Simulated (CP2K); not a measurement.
**HF/TZVP-MOLOPT-PBE0-GTH (core potential, admm exchange PBEX, admm type ADMMS, ngrids 4, resp radii CAMBRIDGE) run of SO2 (sulfur dioxide)**

What is the energy difference between two shapes of SO2 (sulfur dioxide) at HF/TZVP-MOLOPT-PBE0-GTH (core potential, admm exchange PBEX, admm type ADMMS, ngrids 4, resp radii CAMBRIDGE)? 

The calculation is run with CP2K 2026.2.

1 further run of the same task is left out (set aside as unsound or not needed). Runs told in other sessions of the task aren't counted.

**Experimental background.**

In its ground state SO$_2$ is a bent molecule with two equivalent, short S–O bonds of multiple-bond character, whose motions are a symmetric stretch $\nu_1$, a bend $\nu_2$ and an antisymmetric stretch $\nu_3$.

For the ground state, FTIR absorption of 1000 µL/L SO$_2$ in SF$_6$ at about atmospheric pressure has its characteristic peak at $1360$ cm$^{-1}$ [2]. The source calls this the symmetrical stretch [2], but the position is that of $\nu_3$; $\nu_1$ lies well below it. The monomer in its stable site in solid argon at 10 K has $\nu_3$ at $1355.0$ cm$^{-1}$ [3], and the small difference may come from the matrix.

Most of the values here are for the excited $\tilde{C}\,^1B_2$ state. Its 0–0 origin, from rotationally resolved UV spectra of earlier work, is $42573.450 \pm 0.004$ cm$^{-1}$ (uncertainties for this state are $2\sigma$) [1]. This origin includes the change in zero-point energy, which puts it roughly 700 cm$^{-1}$ below the difference between the potential minima. The same earlier work gives $\nu_2 = 377.483 \pm 0.004$ cm$^{-1}$, and a Coriolis-deperturbed fit based on earlier data gives $\nu_1 = 960.047 \pm 0.019$ cm$^{-1}$ [1].

IR-UV double resonance fluorescence in a supersonic jet places the $\nu_3$ fundamental at $212.576 \pm 0.006$ cm$^{-1}$ and the deperturbed levels $(0,0,3)$ and $(0,0,5)$ at $890.943 \pm 0.011$ and $1595.795 \pm 0.013$ cm$^{-1}$ [1]. The step from one to three quanta is thus 678 cm$^{-1}$, more than three times the fundamental, so no harmonic ladder describes this mode. Combination levels include $(0,1,1)$ at $582.196 \pm 0.010$ cm$^{-1}$, also deperturbed, and $(1,0,1)$ at $1261.311 \pm 0.007$ cm$^{-1}$ [1].

The effective rotational constants of the $\tilde{C}$ zero-point level, again from earlier work, are $A = 1.15050 \pm 0.00009$, $B = 0.34751 \pm 0.00005$ and $C = 0.26537 \pm 0.00004$ cm$^{-1}$ [1]. With one quantum of $\nu_3$ they become $1.1474 \pm 0.0016$, $0.3444 \pm 0.0005$ and $0.2614 \pm 0.0004$ cm$^{-1}$ [1].

In the absorption band between 190 and 220 nm, trace SO$_2$ in SF$_6$ has a peak at $205.79$ nm, located from the common zero of first-derivative spectra taken with an excimer lamp [4]. It is a single vibronic feature and not a vertical excitation energy.

Double ionisation of an effusive jet by $40.81$ eV photons, followed by electron and ion coincidences, yields O$_2^+$ + S$^+$ with an onset at about $35.3$ eV and peak intensity at about $36.2$ eV [5]. The channel arises from dication states in the region of $^3B_1$, $^1B_1$ and $^1B_2$, and its onset is well above the thermodynamic threshold for ground-state products [5].

Sources

[1] "Observation of b$_2$ symmetry vibrational levels of the SO$_2$ $\tilde{\mbox{C}}$ $^1$B$_2$ state: Vibrational level staggering, Coriolis interactions, and rotation-vibration constants" (2016, arXiv:1604.06817)
[2] "Electrochemical and Infrared Absorption Spectroscopy Detection of SF6 Decomposition Products" (2017, doi:10.3390/s17112627)
[3] "Structure and IR Spectroscopic Properties of HNCO Complexes with SO2 Isolated in Solid Argon" (2021, doi:10.3390/molecules26216441)
[4] "Application of Excimer Lamp in Quantitative Detection of SF6 Decomposition Component SO2" (2021, doi:10.3390/s21248165)
[5] "Abiotic molecular oxygen production -- ionic pathway from sulphur dioxide" (2021, arXiv:2108.12672)

The runs below aren't set against these values.

## (1) The molecule

SO2 has 3 atoms, charge 0, and is taken as a singlet. SMILES: `O=S=O`. Geometry: relaxed at PBE0-D4/def2-TZVP.

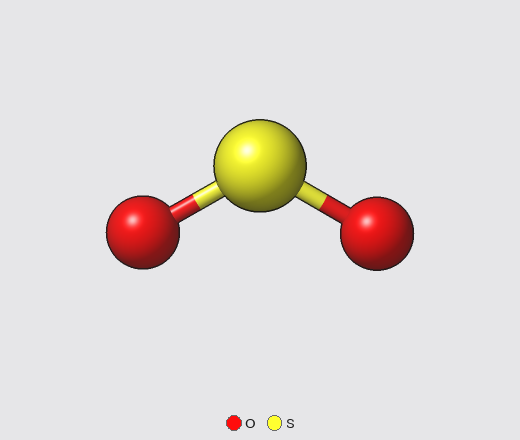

The structure, seen from a chosen angle (oxygen red, sulfur yellow).

## (2) Energy and one-electron properties at HF/TZVP-MOLOPT-PBE0-GTH (core potential, admm exchange PBEX, admm type ADMMS, ngrids 4, resp radii CAMBRIDGE)

molecule.pdb

```
HETATM    1 O    MOL A   1      -0.974   0.646  -0.460  1.00  0.00           O
HETATM    2 S    MOL A   1       0.270   0.357   0.187  1.00  0.00           S
HETATM    3 O    MOL A   1       0.705  -1.003   0.273  1.00  0.00           O
END
```

job.inp

```
&global
  project job
  run_type ENERGY_FORCE
  print_level MEDIUM
&end global

&force_eval
  method QS
  &dft
    basis_set_file_name BASIS_MOLOPT_UZH
    basis_set_file_name BASIS_ADMM_UZH
    potential_file_name POTENTIAL_UZH
    charge 0
    multiplicity 1
    &qs
      method GPW
      eps_default 1.0E-10
    &end qs
    &mgrid
      cutoff 500
      rel_cutoff 50
      ngrids 4
    &end mgrid
    &poisson
      periodic NONE
      poisson_solver MULTIPOLE
    &end poisson
    &scf
      scf_guess ATOMIC
      eps_scf 1.0E-06
      max_scf 150
      added_mos 5
      &diagonalization
        algorithm STANDARD
      &end diagonalization
      &mixing
        method DIRECT_P_MIXING
        alpha 0.4
      &end mixing
    &end scf
    &xc
      &xc_functional NONE
      &end xc_functional
      &hf
        fraction 1
        &screening
          eps_schwarz 1.0E-09
          screen_on_initial_p F
        &end screening
        &interaction_potential
          potential_type COULOMB
        &end interaction_potential
        &memory
          max_memory 1050
        &end memory
      &end hf
    &end xc
    &auxiliary_density_matrix_method
      admm_type ADMMS
      exch_correction_func PBEX
    &end auxiliary_density_matrix_method
    &print
      &moments
        periodic F
        reference COM
        max_moment 2
      &end moments
      &mo ON
        energies T
        occupation_numbers T
        ndigits 6
        &each
          qs_scf 0
        &end each
        add_last NUMERIC
      &end mo
      &hirshfeld OFF
      &end hirshfeld
      &e_density_cube
        stride 2 2 2
      &end e_density_cube
      &elf_cube
        stride 2 2 2
      &end elf_cube
      &v_hartree_cube
        stride 2 2 2
      &end v_hartree_cube
      &eeq_charges ON
      &end eeq_charges
      &overlap_condition ON
      &end overlap_condition
      &kinetic_energy ON
      &end kinetic_energy
    &end print
  &end dft
  &subsys
    &cell
      abc [angstrom] 8.7 8.6 7.7
      periodic NONE
    &end cell
    &topology
      coord_file_name molecule.pdb
      coord_file_format PDB
      conn_file_format OFF
      &center_coordinates
      &end center_coordinates
    &end topology
    &kind O
      basis_set ORB TZVP-MOLOPT-PBE0-GTH-q6
      basis_set AUX_FIT admm-dzp-q6
      potential GTH-PBE0-q6
    &end kind
    &kind S
      basis_set ORB TZVP-MOLOPT-PBE0-GTH-q6
      basis_set AUX_FIT admm-dzp-q6
      potential GTH-PBE0-q6
    &end kind
  &end subsys
  &properties
    &resp
      stride 2
      &sphere_sampling
        auto_vdw_radii_table CAMBRIDGE
        auto_rmin_scale 1.0
        auto_rmax_scale 2.0
      &end sphere_sampling
    &end resp
  &end properties
  &print
    &forces ON
    &end forces
  &end print
&end force_eval
```

On the command line:

```console
OMP_NUM_THREADS=1 cp2k.psmp -i job.inp > job.out 2>&1
```

The log of the run:

```text
CP2K| version string:                                       CP2K version 2026.2
 CP2K| Input file name                                                   job.inp

 GLOBAL| Basis set file name                                    BASIS_MOLOPT_UZH
 GLOBAL| Potential file name                                       POTENTIAL_UZH
 GLOBAL| Coordinate file name                                       molecule.pdb
 GLOBAL| Method name                                                        CP2K
 GLOBAL| Project name                                                        job
 GLOBAL| Run type                                                   ENERGY_FORCE
 GLOBAL| FFT library                                                       FFTW3
 GLOBAL| Diagonalization library                                       ScaLAPACK
 GLOBAL| Global print level                                               MEDIUM
 GLOBAL| Total number of message passing processes                             1
 GLOBAL| Number of threads for this process                                    1
 GLOBAL| CPU model name                                                  UNKNOWN

 CELL| Volume [angstrom^3]:                                           576.114000
 CELL| Vector a [angstrom]:       8.700     0.000     0.000   |a| =     8.700000
 CELL| Vector b [angstrom]:       0.000     8.600     0.000   |b| =     8.600000
 CELL| Vector c [angstrom]:       0.000     0.000     7.700   |c| =     7.700000
 CELL| Angle (b,c), alpha [degree]:                                    90.000000
 CELL| Angle (a,c), beta  [degree]:                                    90.000000
 CELL| Angle (a,b), gamma [degree]:                                    90.000000
 CELL| Numerically orthorhombic:                                             YES
 CELL| Periodicity                                                          NONE

 PW_GRID| Information for grid number                                          1
 PW_GRID| Cutoff [a.u.]                                                     42.1
 PW_GRID| spherical cutoff:                                                   NO
 PW_GRID|   Bounds   1              0      49                Points:          50
 PW_GRID|   Bounds   2              0      49                Points:          50
 PW_GRID|   Bounds   3              0      49                Points:          50
 PW_GRID| Volume element (a.u.^3)  0.3110E-01     Volume (a.u.^3)      3887.8100
 PW_GRID| Grid span                                                    HALFSPACE

 DFT| Spin restricted Kohn-Sham (RKS) calculation                            RKS
 DFT| Multiplicity                                                             1
 DFT| Number of spin states                                                    1
 DFT| Charge                                                                   0
 DFT| Self-interaction correction (SIC)                                       NO
 DFT| Cutoffs: density                                              1.000000E-10
 DFT|          gradient                                             1.000000E-10
 DFT|          tau                                                  1.000000E-10
 DFT|          cutoff_smoothing_range                               0.000000E+00
 DFT| XC density smoothing                                                  NONE
 DFT| XC derivatives                                                          PW

 FUNCTIONAL| NO EXCHANGE-CORRELATION FUNCTIONAL USED.

[... 183 lines left out ...]
  Step     Update method      Time    Convergence         Total energy    Change
[... 1 line left out ...]
  Decoupling Energy:                                               0.0043570220
[... 2 lines left out ...]
  Decoupling Energy:                                               0.0002137517
[... 1 line left out ...]
  Decoupling Energy:                                               0.0005646198
[... 1 line left out ...]
  Decoupling Energy:                                               0.0005861959
[... 1 line left out ...]
  Decoupling Energy:                                               0.0006337714
[... 1 line left out ...]
  Decoupling Energy:                                               0.0006995497
[... 1 line left out ...]
  Decoupling Energy:                                               0.0007124322
[... 1 line left out ...]
  Decoupling Energy:                                               0.0007090003
[... 1 line left out ...]
  Decoupling Energy:                                               0.0007174812
[... 1 line left out ...]
  Decoupling Energy:                                               0.0007035476
[... 1 line left out ...]
  Decoupling Energy:                                               0.0007128658
[... 1 line left out ...]
  Decoupling Energy:                                               0.0007075688
[... 1 line left out ...]
  Decoupling Energy:                                               0.0007085153
[... 1 line left out ...]
  Decoupling Energy:                                               0.0007080609
[... 1 line left out ...]
  Decoupling Energy:                                               0.0007081178
[... 1 line left out ...]
  Decoupling Energy:                                               0.0007081553
[... 1 line left out ...]
  Decoupling Energy:                                               0.0007081604
[... 1 line left out ...]
  Decoupling Energy:                                               0.0007081663
[... 1 line left out ...]
  Decoupling Energy:                                               0.0007081648
[... 1 line left out ...]
  Decoupling Energy:                                               0.0007081670
[... 1 line left out ...]
  Decoupling Energy:                                               0.0007081661
[... 1 line left out ...]
  Decoupling Energy:                                               0.0007081664
[... 2 lines left out ...]
  *** SCF run converged in    22 steps ***
[... 8 lines left out ...]
  Core Hamiltonian energy:                                     28.34987839998281
  Hartree energy:                                              44.85324848866181
  Exchange-correlation energy:                                  0.05685065999889
  Hartree-Fock Exchange energy:                                -8.33731038281988
[... 1 line left out ...]
  Total energy:                                               -41.34310441226525
[... 26 lines left out ...]
 !-----------------------------------------------------------------------------!
 EEQ| Molecular solver time[s]                                             0.000

 EEQ Charges (Parametrization 2019 (Molecules))

 #     Atom  Element     Kind            Atomic Charge
          1      O          1                  -0.2270
          2      S          2                   0.4541
          3      O          1                  -0.2271
  Electronic kinetic energy:                                  28.08636800551852

 STARTING RESP FIT

  Number of explicit constraints:                                              0
  Number of explicit restraints:                                               0
  Constrain total charge                                                       T
  Restrain heavy atoms                                                         T
  Heavy atom restraint strength:                                        0.000001
  Stride:                                                            2    2    2
  ------------------------------------------------------------------------------
  Using sphere sampling
  Element                                    RMIN [angstrom]     RMAX [angstrom]
  O                                                  1.52000             3.04000
  S                                                  1.80000             3.60000
  Box min [angstrom]:                                0.00000   0.00000   0.00000
  Box max [angstrom]:                                8.70000   8.60000   7.70000
  ------------------------------------------------------------------------------
  Number of fitting points found:                                          64748

 RESP charges:
  Type |   Atom   |    Charge
  RESP       1  O    -0.288914
  RESP       2  S     0.579271
  RESP       3  O    -0.290357
  Total               0.000000

  Root-mean-square (RMS) error of RESP fit:                          1.73495E-05
  Relative root-mean-square (RRMS) error of RESP fit:                3.81279E-01

 ELECTRIC/MAGNETIC MOMENTS
  Reference Point [Bohr]              8.60290073      8.63231939      7.54075357
  Charges
    Electronic=    -18.00000000    Core=    18.00000000    Total=    -0.00000000
  Dipoles are based on the traditional operator.
  Dipole moment [Debye]
    X=  0.1122990E+01 Y=  0.1477564E+01 Z=  0.7818235E+00  Total=      2.0138399
  Quadrupole moment [Debye*Angstrom]
                XX= -0.24108580E+02         XY=  0.22045778E+01         XZ= -0.18210121E+01
                YY= -0.24488429E+02         YZ=  0.74190867E+00         ZZ= -0.21247145E+02

               ----- ELF is computed on the real space grid -----

 ELF is written in Cube    file format to the file:

 job-ELF_S1-1_0.cube
  Decoupling Energy:                                               0.0007081663

 ENERGY| Total FORCE_EVAL ( QS ) energy [hartree]            -41.343104412265426

 FORCES| Atomic forces [hartree/bohr]
 FORCES|   Atom     x               y               z               |f|
 FORCES|      1  6.73499113E-03 -3.75637792E-03  4.97152371E-03   9.17532171E-03
 FORCES|      2 -3.60449466E-03 -2.70122642E-03 -2.51157836E-03   5.15723102E-03
 FORCES|      3 -2.97438991E-03  6.43341948E-03 -2.49630172E-03   7.51447961E-03
 FORCES| Sum     1.56106556E-04 -2.41848577E-05 -3.63563714E-05
 FORCES| Total atomic force                                       1.62098581E-04

 MEMORY| Estimated peak process memory [MiB]                                 804

 -------------------------------------------------------------------------------
 ----                             MULTIGRID INFO                            ----
 -------------------------------------------------------------------------------
 count for grid        1:           7001          cutoff [a.u.]          250.00
 count for grid        2:           6775          cutoff [a.u.]           83.33
 count for grid        3:           2679          cutoff [a.u.]           27.78
 count for grid        4:            866          cutoff [a.u.]            9.26
 total gridlevel count  :          17321

 -------------------------------------------------------------------------------
 -                                                                             -
 -                                T I M I N G                                  -
 -                                                                             -
 -------------------------------------------------------------------------------
 SUBROUTINE                       CALLS  ASD         SELF TIME        TOTAL TIME
                                MAXIMUM       AVERAGE  MAXIMUM  AVERAGE  MAXIMUM
 CP2K                                 1  1.0    0.072    0.072   43.595   43.595
 qs_forces                            1  2.0    0.000    0.000   43.003   43.003
 qs_energies                          1  3.0    0.000    0.000   40.975   40.975
 scf_env_do_scf                       1  4.0    0.000    0.000   39.748   39.748
 scf_env_do_scf_inner_loop           22  5.0    0.002    0.002   39.748   39.748
 rebuild_ks_matrix                   23  6.9    0.000    0.000   39.163   39.163
 qs_ks_build_kohn_sham_matrix        23  7.9    0.003    0.003   39.163   39.163
 qs_ks_update_qs_env                 22  6.0    0.000    0.000   37.137   37.137
 qs_vxc_create                       46  8.9    0.001    0.001   30.301   30.301
 xc_vxc_pw_create                    46  9.9    0.353    0.353   30.300   30.300
 fft_wrap_pw1pw2                    782 11.7    0.014    0.014   23.263   23.263
 fft_wrap_pw1pw2_250                494 13.0    0.155    0.155   22.357   22.357
 xc_rho_set_and_dset_create          46 10.9    0.229    0.229   19.494   19.494
 xc_pw_derive                       276 11.9    0.003    0.003   13.872   13.872
 xc_functional_eval                  46 11.9    0.000    0.000   13.759   13.759
 -------------------------------------------------------------------------------

 -------------------------------------------------------------------------------
```

Run time: 44 s. Hardware: 1 thread of Arm Neoverse V1, shared host; peak memory 0.78 GiB.

Atomic charges (e):

| atom | Mulliken | ESP |
| --- | --- | --- |
| O1 | -0.433 | -0.289 |
| S2 | +0.863 | +0.579 |
| O3 | -0.430 | -0.290 |

[end of part 1 of 2]
